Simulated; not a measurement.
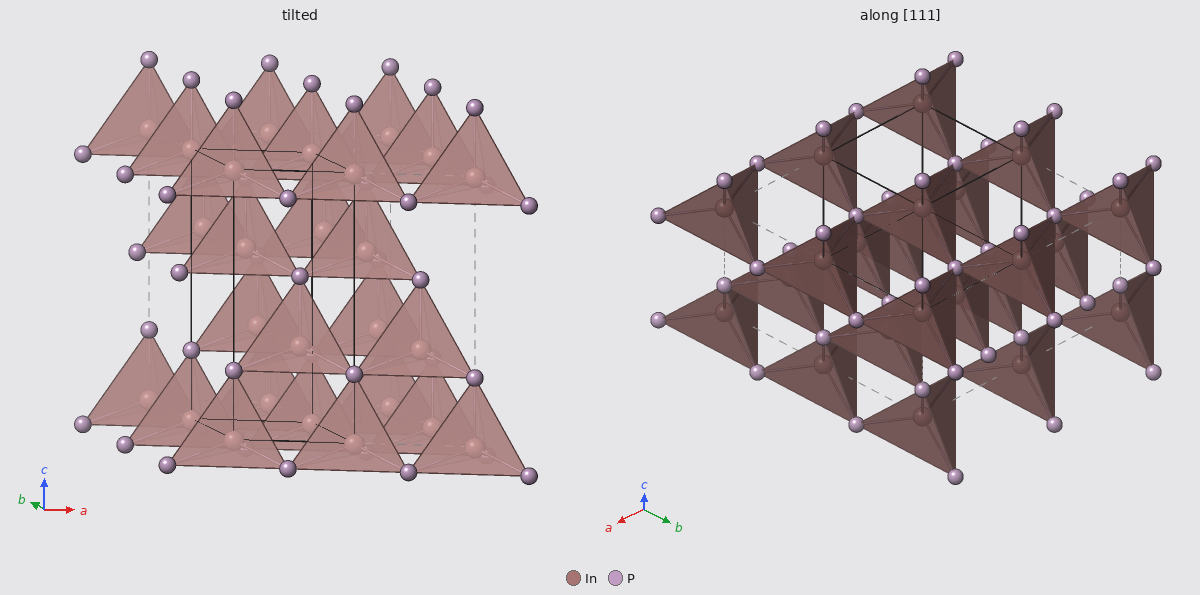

Polyhedral drawing of the structure, looking slightly off an axis and along [111]. The solid frame is a single conventional unit cell within a 2×2×1 block. Some atoms of the next cells are drawn as well. Cell: a = 4.466 Å, b = 4.466 Å, c = 10.026 Å, α = 90.00°, β = 90.00°, γ = 120.00°.

Describe the crystal.

- The stoichiometry is InP.
- It belongs to space group R3m (No. 160) and has a rhombohedral (trigonal R) lattice.
- It has 6 atoms to the cell (3 In, 3 P).
- The polyhedra are InP4 tetrahedra; they share corners.
- Each In atom has four P in a tetrahedral arrangement at about 2.6 to 2.7 Å around it. Each P has four In in a tetrahedral arrangement at about 2.6 to 2.7 Å.
- The bonds build a three-dimensional framework.

Provenance: a structure listed in the Materials Project. The cell was then strained or its atoms displaced on purpose. It went into a calculation with the program.

At this level of theory the cell isn't at rest (stretched, at -4 GPa), so its distances can differ from those at equilibrium, the more so the softer the solid.

The PBE single point behind this (6 atoms in its input) took 19 s (wall time) on 8 threads of Arm Neoverse V2, with a peak memory of 0.89 GiB. Launch command: `dft run input.yaml --threads 8 --pin off --max-ram 20480MiB --backend cpu --events-out ev --progress --plain --runs-dir out`. The host was shared with other jobs. The program was a development build.
